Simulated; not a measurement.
# MgO (Periclase, Fm-3m): in-plane stress against strain, fitted and tested on a withheld row

The database entry behind the starting cell differs from later determinations by our own check (about 0.1 % long), so it need not match the best structure at ambient conditions.

System: MgO (Periclase, Fm-3m), 1 O and 1 Mg in the cell. From the study “MgO (Periclase, Fm-3m): modes against biaxial strain in the (001) plane”.

Method: DFT LDA, scalar-relativistic, plane waves, PAW; PAW set soft_1. Settings shared by all rows: cutoff 420 eV. The PAW files were made for PBE; the program adapts parts of them to the functional of the run, but their partial waves stay those of PBE, an approximation that was not tested in this session. Only the zone centre was solved, so an instability at another wavevector cannot show here.

Stress is positive in compression; energies are extrapolated to zero smearing, and E0 is that at rest; the axis is the normal of the plane; the edges not held and the atoms are relaxed in each cell.

Results; the value marked ? is withheld:

```tsv
strain (%)	in-plane stress (GPa)
-4	18.80
-3	13.22
-2	8.26
-1	3.87
0	-0.01
1	-3.42
2	-6.41
3	-9.02
4	?
```

Choose a law, fit it, and give the withheld in-plane stress (strain = 4 %).

**Law.** Hooke's law makes the stress proportional to the strain at first, and higher-order elasticity bends the line, so a cubic is fitted; stress is positive in compression. In symbols, σ = c0 + c1 x + c2 x² + c3 x³, x in %, with in-plane stress in GPa.

**Fit.** Least squares on 8 rows gives c0 = -0.01119, c1 = -3.6349, c2 = 0.23464 and c3 = -0.0080556.

```tsv
strain (%)	computed	fit	computed − fit
-4	18.80	18.798	0.002
-3	13.22	13.223	-0.003
-2	8.26	8.262	-0.002
-1	3.87	3.866	0.004
0	-0.01	-0.011	0.001
1	-3.42	-3.420	0.000
2	-6.41	-6.407	-0.003
3	-9.02	-9.022	0.002
```

The slope at zero strain gives a biaxial modulus of −100 c1 = 363 GPa in the (001) plane.

**Prediction.** At strain = 4 % the law predicts -11.312 GPa. The computed value is -11.30 GPa, 0.012 above the prediction (0.1 % of it). The row lies beyond the fitted rows, so this is an extrapolation. The miss is 5.4 times the rms residual of the fit, 0.002.

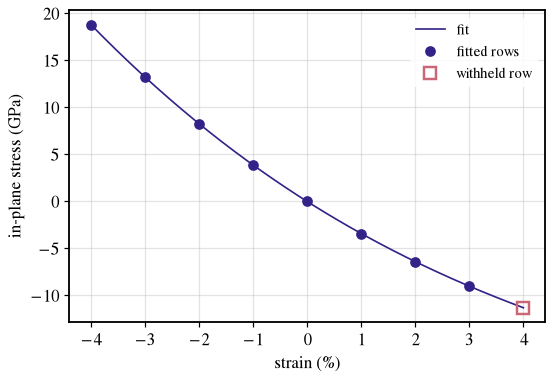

The rows, the fitted law and the withheld row.

Wall times in the study that this comes from, which may hold more runs than are used here (LDA, MgO, 2 atoms, cutoff 420 eV), all on 4 threads of Arm Neoverse V2, shared host:

| run | k-mesh | runs | wall time |
| --- | --- | --- | --- |
| cell relaxation | 10×10×10 | 1 | 1.8 s |
| cell relaxation | 12×12×12 | 9 | 0.64 to 3.5 s each |
| DFPT phonons | 12×12×12 | 9 | 3.4 to 14 s each |

[Logs are printed without paths, hosts, clocks, repeated set-up lines and the standing remarks that a program may print on its own settings, such as how far it seeks lower states.]

[Hosts, paths, dates, database ids (printed as entryN), source tags and the programs' standing remarks are cut or masked in the printed files.]
